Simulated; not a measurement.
# Preparing LiNbF6 (R-3) as a host crystal, part 3 of 3

Aim: the runs on the perfect crystal LiNbF6 (R-3) that a defect calculation needs first.

Plane-wave PAW DFT, PBEsol; single point of the host's primitive cell on a dense mesh (the session's first sound run).

So far: The starting structure; Primitive cell on a dense mesh; Self-consistent run; Defect free supercell relaxed from its symmetric sites.

**5. Defect free supercell relaxed from displaced atoms**

This step: plane-wave PAW DFT, PBEsol; relaxation of the defect-free supercell from random displacements, a test of the host's stability.

Contents of pristine.rattled/input.yaml:

```yaml
crystal:
  lattice:
    - [5.5582831608, 3.2090763124, 9.0824232558]
    - [-5.5582831608, 3.2090763124, 9.0824232558]
    - [0.0, -6.4181525251, 9.0824232911]
  atoms:
    - { symbol: Li, position: [0.25, 0.25, 0.25] }
    - { symbol: Nb, position: [0.0, 0.0, 0.0] }
    - { symbol: F, position: [0.1209696502, 0.3801561552, 0.3779706982] }
    - { symbol: F, position: [0.3801561552, 0.3779706982, 0.1209696502] }
    - { symbol: F, position: [0.3779706982, 0.1209696502, 0.3801561552] }
    - { symbol: F, position: [0.3790303498, 0.1198438448, 0.1220293018] }
    - { symbol: F, position: [0.1198438448, 0.1220293018, 0.3790303498] }
    - { symbol: F, position: [0.1220293018, 0.3790303498, 0.1198438448] }
    - { symbol: Li, position: [0.25, 0.25, 0.75] }
    - { symbol: Nb, position: [0.0, 0.0, 0.5] }
    - { symbol: F, position: [0.1209696502, 0.3801561552, 0.8779706982] }
    - { symbol: F, position: [0.3801561552, 0.3779706982, 0.6209696502] }
    - { symbol: F, position: [0.3779706982, 0.1209696502, 0.8801561552] }
    - { symbol: F, position: [0.3790303498, 0.1198438448, 0.6220293018] }
    - { symbol: F, position: [0.1198438448, 0.1220293018, 0.8790303498] }
    - { symbol: F, position: [0.1220293018, 0.3790303498, 0.6198438448] }
    - { symbol: Li, position: [0.25, 0.75, 0.25] }
    - { symbol: Nb, position: [0.0, 0.5, 0.0] }
    - { symbol: F, position: [0.1209696502, 0.8801561552, 0.3779706982] }
    - { symbol: F, position: [0.3801561552, 0.8779706982, 0.1209696502] }
    - { symbol: F, position: [0.3779706982, 0.6209696502, 0.3801561552] }
    - { symbol: F, position: [0.3790303498, 0.6198438448, 0.1220293018] }
    - { symbol: F, position: [0.1198438448, 0.6220293018, 0.3790303498] }
    - { symbol: F, position: [0.1220293018, 0.8790303498, 0.1198438448] }
    - { symbol: Li, position: [0.25, 0.75, 0.75] }
    - { symbol: Nb, position: [0.0, 0.5, 0.5] }
    - { symbol: F, position: [0.1209696502, 0.8801561552, 0.8779706982] }
    - { symbol: F, position: [0.3801561552, 0.8779706982, 0.6209696502] }
    - { symbol: F, position: [0.3779706982, 0.6209696502, 0.8801561552] }
    - { symbol: F, position: [0.3790303498, 0.6198438448, 0.6220293018] }
    - { symbol: F, position: [0.1198438448, 0.6220293018, 0.8790303498] }
    - { symbol: F, position: [0.1220293018, 0.8790303498, 0.6198438448] }
    - { symbol: Li, position: [0.75, 0.25, 0.25] }
    - { symbol: Nb, position: [0.5, 0.0, 0.0] }
    - { symbol: F, position: [0.6209696502, 0.3801561552, 0.3779706982] }
    - { symbol: F, position: [0.8801561552, 0.3779706982, 0.1209696502] }
    - { symbol: F, position: [0.8779706982, 0.1209696502, 0.3801561552] }
    - { symbol: F, position: [0.8790303498, 0.1198438448, 0.1220293018] }
    - { symbol: F, position: [0.6198438448, 0.1220293018, 0.3790303498] }
    - { symbol: F, position: [0.6220293018, 0.3790303498, 0.1198438448] }
    - { symbol: Li, position: [0.75, 0.25, 0.75] }
    - { symbol: Nb, position: [0.5, 0.0, 0.5] }
    - { symbol: F, position: [0.6209696502, 0.3801561552, 0.8779706982] }
    - { symbol: F, position: [0.8801561552, 0.3779706982, 0.6209696502] }
    - { symbol: F, position: [0.8779706982, 0.1209696502, 0.8801561552] }
    - { symbol: F, position: [0.8790303498, 0.1198438448, 0.6220293018] }
    - { symbol: F, position: [0.6198438448, 0.1220293018, 0.8790303498] }
    - { symbol: F, position: [0.6220293018, 0.3790303498, 0.6198438448] }
    - { symbol: Li, position: [0.75, 0.75, 0.25] }
    - { symbol: Nb, position: [0.5, 0.5, 0.0] }
    - { symbol: F, position: [0.6209696502, 0.8801561552, 0.3779706982] }
    - { symbol: F, position: [0.8801561552, 0.8779706982, 0.1209696502] }
    - { symbol: F, position: [0.8779706982, 0.6209696502, 0.3801561552] }
    - { symbol: F, position: [0.8790303498, 0.6198438448, 0.1220293018] }
    - { symbol: F, position: [0.6198438448, 0.6220293018, 0.3790303498] }
    - { symbol: F, position: [0.6220293018, 0.8790303498, 0.1198438448] }
    - { symbol: Li, position: [0.75, 0.75, 0.75] }
    - { symbol: Nb, position: [0.5, 0.5, 0.5] }
    - { symbol: F, position: [0.6209696502, 0.8801561552, 0.8779706982] }
    - { symbol: F, position: [0.8801561552, 0.8779706982, 0.6209696502] }
    - { symbol: F, position: [0.8779706982, 0.6209696502, 0.8801561552] }
    - { symbol: F, position: [0.8790303498, 0.6198438448, 0.6220293018] }
    - { symbol: F, position: [0.6198438448, 0.6220293018, 0.8790303498] }
    - { symbol: F, position: [0.6220293018, 0.8790303498, 0.6198438448] }
basis:
  ecutwfc: 420
  xc_grid: 2
hamiltonian:
  xc: pbesol
kpoints:
  mp_grid: { grid: [1, 1, 1], shift: [0.25, 0.25, 0.25] }
scf:
  occupations: { method: fermi_dirac, width: 0.01 }
  max_iter: 80
output:
  forces: true
relax:
  f_tol: 0.01
  max_steps: 120
  random_displacement: { amplitude: 0.08, seed: 7341 }
checkpoint:
  write: "../pristine.rattled.run"
  compress: false
  write_wavefunctions: false
  write_every: 100000
```

Started as:

```console
$ dft run input.yaml --threads 4 --pin off --max-ram 7536MiB --backend cpu --events-out ev --progress --plain --runs-dir out
```

Numbers of over 12 decimals in the logs are rounded to 6 here.

Output:

```text
[...]
Crystal: 64 atoms, lattice volume = 972.017 Å³
Basis set: ecut = 420 eV, 18907 PW (Γ), exchange–correlation on 150×150×150 points (8 copies of the dense FFT grid, shifted against one another)
Bands: 296, of which v1, the nominal top of the filled ones, is band 232 counted from 1 (231 counted from 0)
Symmetry: 1 space group operations
k-points: 1
[...]
SCF iter   1: F=—  HF=-76073.972158 eV  |F-HF|=—  |Δ(HF+E_count)|=         —  Δρ=1.39e-2  dr2=1.43e0  ethr=1.77e-3  ⟨swp⟩=6.0  Hψ=1016  notcnv=0  defer=35
[...]
SCF iter   8: F=-76073.633608 eV  HF=-76073.633609 eV  |F-HF|=6.87e-7  |Δ(HF+E_count)|=   1.58e-6  Δρ=1.14e-5  dr2=1.55e-6  ethr=5.39e-10  ⟨swp⟩=2.0  Hψ=965  notcnv=0
SCF 1 converged in 8 iterations: F = -76073.633608 eV  dr2 = 1.55e-6
[...]
relax step   1: F+E_penalty+E_count = -76073.63360792 eV  Δ(F+E_penalty+E_count) = +0.000e0 eV  max|allowed force component| = 5.000e0 eV/Å  Δτ_max = 0.0000 Å  (8 SCF iters, dr2 threshold 2.50e-6 eV, accepted)
[... the SCF cycles and remarks between the steps are left out from here to the last step ...]
relax step   2: F+E_penalty+E_count = -76076.00855253 eV  Δ(F+E_penalty+E_count) = -2.375e0 eV  max|allowed force component| = 1.667e0 eV/Å  Δτ_max = 0.0991 Å  (7 SCF iters, dr2 threshold 1.00e-4 eV, accepted)
relax step   3: F+E_penalty+E_count = -76076.40403306 eV  Δ(F+E_penalty+E_count) = -3.955e-1 eV  max|allowed force component| = 2.354e-2 eV/Å  Δτ_max = 0.0848 Å  (7 SCF iters, dr2 threshold 1.00e-4 eV, accepted)
relax step   4: F+E_penalty+E_count = -76076.40403492 eV  Δ(F+E_penalty+E_count) = -1.862e-6 eV  max|allowed force component| = 2.322e-2 eV/Å  Δτ_max = 0.0000 Å  (4 SCF iters, accepted)
SCF iter   1: F=—  HF=-76076.403953 eV  |F-HF|=—  |Δ(HF+E_count)|=         —  Δρ=8.02e-4  dr2=3.40e-3  ethr=1.14e-5  ⟨swp⟩=3.0  Hψ=759  notcnv=0  defer=40
[...]
SCF iter   7: F=-76076.405299 eV  HF=-76076.405299 eV  |F-HF|=8.73e-9  |Δ(HF+E_count)|=   1.27e-7  Δρ=1.39e-6  dr2=1.81e-8  ethr=2.16e-11  ⟨swp⟩=2.0  Hψ=963  notcnv=0
SCF 5 converged in 7 iterations: F = -76076.405299 eV  dr2 = 1.81e-8
relax step   5: F+E_penalty+E_count = -76076.40529892 eV  Δ(F+E_penalty+E_count) = -1.264e-3 eV  max|allowed force component| = 1.615e-3 eV/Å  Δτ_max = 0.0177 Å  (7 SCF iters, accepted)
SCF converged after 7 iterations
Free energy (F): -76076.405299 eV
[...]
Internal energy: -76076.405299 eV  (E = F + TS)
E sigma→0 (E₀):  -76076.405299 eV
Fermi energy:    1.668668 eV
[...]
--- Forces (eV/Å), atoms counted from 1 ---
  atom   1  Li    -0.00067763     0.00037481    -0.00027264
  atom   2  Nb    -0.00002324    -0.00026226    -0.00011612
  atom   3  F      0.00033660     0.00009852     0.00041498
  atom   4  F     -0.00026947    -0.00054452     0.00033973
  atom   5  F     -0.00018625    -0.00011932    -0.00081640
  atom   6  F     -0.00011724     0.00049214    -0.00021633
  atom   7  F      0.00043713     0.00029750     0.00025945
  atom   8  F      0.00034309    -0.00010370     0.00018249
  atom   9  Li    -0.00002022    -0.00052819    -0.00053259
  atom  10  Nb     0.00031978    -0.00002229    -0.00001829
  atom  11  F      0.00017696    -0.00022423    -0.00029330
  atom  12  F      0.00007740    -0.00038734     0.00022279
  atom  13  F     -0.00003278     0.00057727    -0.00041054
  atom  14  F     -0.00045017     0.00001469    -0.00019930
  atom  15  F     -0.00029294    -0.00006767    -0.00013088
  atom  16  F      0.00017219    -0.00024208     0.00059398
  atom  17  Li     0.00101913     0.00071860     0.00015435
  atom  18  Nb     0.00014407    -0.00009741     0.00002305
  atom  19  F      0.00066961     0.00015555     0.00003055
  atom  20  F     -0.00004117     0.00057032    -0.00025373
  atom  21  F      0.00018177     0.00015812    -0.00011078
  atom  22  F     -0.00018870    -0.00014714     0.00050405
  atom  23  F      0.00023410     0.00019220     0.00063056
  atom  24  F      0.00001449    -0.00011531    -0.00019976
  atom  25  Li    -0.00045879    -0.00026424     0.00032692
  atom  26  Nb     0.00024545     0.00008834     0.00044477
  atom  27  F     -0.00019273     0.00003495    -0.00062208
  atom  28  F     -0.00008978    -0.00048857    -0.00024479
  atom  29  F     -0.00052459    -0.00076904     0.00014404
  atom  30  F      0.00007799    -0.00032038     0.00040515
  atom  31  F     -0.00001039     0.00016078     0.00001445
  atom  32  F      0.00038154    -0.00040032    -0.00019216
  atom  33  Li    -0.00056039    -0.00004495     0.00012336
  atom  34  Nb     0.00000971     0.00030850    -0.00008133
  atom  35  F      0.00035674    -0.00033693    -0.00036565
  atom  36  F     -0.00007598    -0.00062461    -0.00010127
  atom  37  F      0.00047894     0.00053297    -0.00039547
  atom  38  F     -0.00049138    -0.00019918    -0.00011137
  atom  39  F      0.00003658     0.00014207     0.00014875
  atom  40  F      0.00011490    -0.00043691     0.00036444
[...]
atom  53  F      0.00035133    -0.00002758     0.00021493
  atom  54  F      0.00007545    -0.00040578     0.00033882
  atom  55  F     -0.00010545     0.00021777    -0.00007876
  atom  56  F     -0.00009117     0.00041510     0.00016488
  atom  57  Li    -0.00076364     0.00094857    -0.00087819
  atom  58  Nb     0.00022974    -0.00007963    -0.00002502
  atom  59  F      0.00032674     0.00040867    -0.00015630
  atom  60  F     -0.00030298    -0.00008700    -0.00003944
  atom  61  F     -0.00013492    -0.00044763    -0.00009774
  atom  62  F     -0.00019195     0.00015385     0.00055170
  atom  63  F     -0.00030471    -0.00014247     0.00015636
  atom  64  F     -0.00005742    -0.00025756    -0.00023629
  max |Σ_I F_I| component: 1.27e-5 eV/Å
--- Relaxed structure (5 steps of the walk, 5 accepted, 0 SCFs on fresh bases) ---
  F+E_penalty+E_count = -76076.40529892 eV   max|allowed force component| = 1.615e-3 eV/Å
  atoms:
    - { symbol: Li, position: [0.250024, 0.249678, 0.250305] }
    - { symbol: Nb, position: [0.000131, -0.000253, 0.000150] }
    - { symbol: F, position: [0.121068, 0.380570, 0.377479] }
    - { symbol: F, position: [0.380381, 0.377540, 0.120251] }
    - { symbol: F, position: [0.378125, 0.121223, 0.380363] }
    - { symbol: F, position: [0.378794, 0.118729, 0.123191] }
    - { symbol: F, position: [0.119502, 0.121994, 0.380162] }
    - { symbol: F, position: [0.121994, 0.378324, 0.120068] }
    - { symbol: Li, position: [0.250086, 0.249762, 0.750159] }
    - { symbol: Nb, position: [-0.000116, -0.000224, 0.500314] }
    - { symbol: F, position: [0.121149, 0.380564, 0.877499] }
    - { symbol: F, position: [0.379758, 0.378114, 0.619907] }
    - { symbol: F, position: [0.378447, 0.121576, 0.880075] }
    - { symbol: F, position: [0.379134, 0.118926, 0.622858] }
    - { symbol: F, position: [0.120339, 0.121381, 0.880360] }
    - { symbol: F, position: [0.121455, 0.377795, 0.620508] }
    - { symbol: Li, position: [0.249824, 0.749714, 0.250326] }
    - { symbol: Nb, position: [8.856423824232795e-5, 0.499758, 0.000142] }
    - { symbol: F, position: [0.121420, 0.880170, 0.378084] }
    - { symbol: F, position: [0.379793, 0.877928, 0.120144] }
    - { symbol: F, position: [0.378889, 0.621144, 0.379377] }
    - { symbol: F, position: [0.378368, 0.619339, 0.122351] }
    - { symbol: F, position: [0.120006, 0.621444, 0.380486] }
    - { symbol: F, position: [0.121110, 0.878364, 0.121024] }
    - { symbol: Li, position: [0.250108, 0.749763, 0.750104] }
    - { symbol: Nb, position: [-8.516828924198805e-5, 0.499682, 0.500209] }
    - { symbol: F, position: [0.121718, 0.880009, 0.878050] }
    - { symbol: F, position: [0.380381, 0.877658, 0.620379] }
    - { symbol: F, position: [0.378721, 0.620636, 0.879633] }
    - { symbol: F, position: [0.378385, 0.619544, 0.622239] }
    - { symbol: F, position: [0.119830, 0.621855, 0.879948] }
    - { symbol: F, position: [0.121449, 0.878911, 0.620595] }
    - { symbol: Li, position: [0.750084, 0.249758, 0.250135] }
    - { symbol: Nb, position: [0.499916, -0.000365, 0.000443] }
    - { symbol: F, position: [0.621529, 0.380139, 0.377967] }
    - { symbol: F, position: [0.880334, 0.377670, 0.120343] }
    - { symbol: F, position: [0.878372, 0.120766, 0.379980] }
    - { symbol: F, position: [0.878628, 0.119454, 0.122287] }
    - { symbol: F, position: [0.619870, 0.121846, 0.379930] }
    - { symbol: F, position: [0.621505, 0.378766, 0.120542] }
    - { symbol: Li, position: [0.749835, 0.249625, 0.750373] }
    - { symbol: Nb, position: [0.500134, -0.000257, 0.500202] }
    - { symbol: F, position: [0.621704, 0.380042, 0.877968] }
    - { symbol: F, position: [0.879786, 0.377986, 0.619846] }
    - { symbol: F, position: [0.879108, 0.121133, 0.879334] }
    - { symbol: F, position: [0.878199, 0.119308, 0.622624] }
    - { symbol: F, position: [0.620039, 0.121358, 0.880805] }
    - { symbol: F, position: [0.620821, 0.378311, 0.621143] }
    - { symbol: Li, position: [0.750086, 0.749728, 0.250176] }
    - { symbol: Nb, position: [0.500049, 0.499708, 0.000151] }
    - { symbol: F, position: [0.621179, 0.880538, 0.377574] }
    - { symbol: F, position: [0.879936, 0.878102, 0.119914] }
    - { symbol: F, position: [0.878432, 0.621579, 0.379839] }
    - { symbol: F, position: [0.878991, 0.619018, 0.122718] }
    - { symbol: F, position: [0.620184, 0.621368, 0.380459] }
    - { symbol: F, position: [0.621456, 0.877755, 0.120751] }
    - { symbol: Li, position: [0.750043, 0.749648, 0.750338] }
    - { symbol: Nb, position: [0.499950, 0.499772, 0.500168] }
    - { symbol: F, position: [0.621034, 0.880505, 0.877741] }
    - { symbol: F, position: [0.880313, 0.877508, 0.620489] }
    - { symbol: F, position: [0.878166, 0.621165, 0.880212] }
    - { symbol: F, position: [0.878812, 0.618800, 0.622919] }
    - { symbol: F, position: [0.619744, 0.621857, 0.880053] }
    - { symbol: F, position: [0.622072, 0.878326, 0.620105] }
```

It took 72 s on 4 threads of Arm Neoverse V1, shared host; peak memory 1.7 GiB.

Step by step:

| step | energy less that of the first step (eV) | largest force component (eV/Å) |
| --- | --- | --- |
| 1 | 0.0000 | 4.9995 |
| 2 | -2.3749 | 1.6671 |
| 3 | -2.7704 | 0.0235 |
| 4 | -2.7704 | 0.0232 |
| 5 | -2.7717 | 0.0016 |

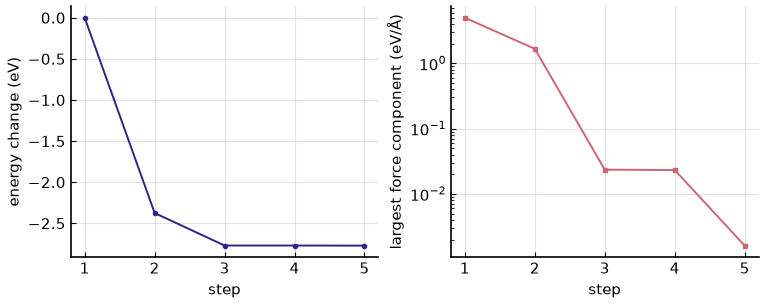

Energy and largest force along the relaxation.

The atoms that moved most (Å, from the sites as typed, ahead of the random displacement, the mean shift of all atoms taken out):

| atom | dx | dy | dz | length |
| --- | --- | --- | --- | --- |
| F47 | 0.003 | -0.011 | 0.012 | 0.016 |
| F44 | -0.004 | 0.008 | -0.013 | 0.016 |
| F12 | -0.005 | 0.008 | -0.012 | 0.015 |
| F48 | -0.004 | -0.012 | -0.005 | 0.014 |
| F15 | 0.005 | -0.007 | 0.011 | 0.014 |
| F52 | -0.004 | 0.009 | -0.010 | 0.014 |
| F55 | 0.004 | -0.008 | 0.010 | 0.014 |
| F45 | 0.004 | 0.012 | 0.005 | 0.013 |

The relaxation ends 43 meV an atom lower than the displaced start, with a largest force component of 0.0016 eV/Å.

**6. Outcome**

- supercell relaxed in its symmetry less the displaced and relaxed one: 0.000 eV
- energy an atom at one point at (¼, ¼, ¼) less that on the dense mesh: 0.001 eV

What this shows: Step 5: The energy fell by 2.772 eV from the randomly displaced start; against the sites as typed, F47 ends farthest off, by 0.02 Å, once the mean shift is taken out. The displaced cell ends within 0.01 eV of the symmetric one relaxed in its symmetry, so no lower structure shows in this supercell. All at zero temperature.

[Logs are printed without paths, hosts, clocks, repeated set-up lines and the standing remarks that a program may print on its own settings, such as how far it seeks lower states.]

[Hosts, paths, dates, database ids (printed as entryN), source tags and the programs' standing remarks are cut or masked in the printed files.]

[Runs of the host that timed out are not shown.]

[For some hosts the program warned that the k-mesh of the response run may be too coarse for force constants and the static dielectric constant; such warnings are not always shown.]
